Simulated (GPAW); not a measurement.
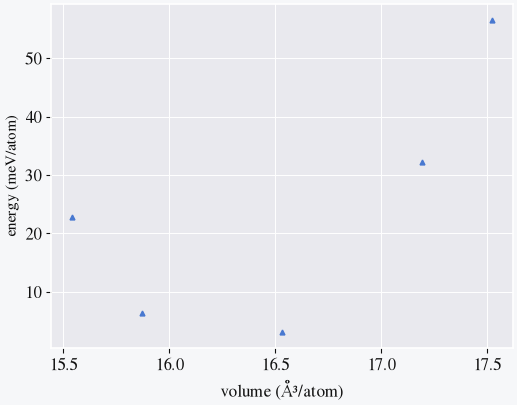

Plotted: energy against volume for ScIr₂, space group Fd-3m (No. 227).

Cell as given: a = 5.196 Å, b = 5.196 Å, c = 5.196 Å, α = 60.00°, β = 60.00°, γ = 60.00°; 6 atoms.

Method: PAW DFT in plane waves, on a grid or in atomic orbitals, no spin polarisation; energies at scaled volumes of the given cell, shape and fractions fixed, counted from the fit's minimum, third-order Birch-Murnaghan fit (GPAW 26.7.0). Level: BLYP with D3.

| setting | value |
| --- | --- |
| k mesh | 5×5×5 |
| occupations | Fermi–Dirac |
| smearing width | 0.05 eV |
| potentials | PAW data sets made by gpaw setup for the functional |
| wave cutoff | 600 eV |
| program settings | basis pw |

The points at volume 16.20 Å³/atom and 16.86 Å³/atom are left out of the plot. What values does the calculation give there?

| volume (Å³/atom) | energy (meV/atom) |
| --- | --- |
| 16.20 | 0.11 |
| 16.86 | 14.06 |

The BLYP+D3 equation of state behind this (6 atoms in its input) took 6.4 min on one thread of Arm Neoverse V2. The host was shared, so the time is rough.
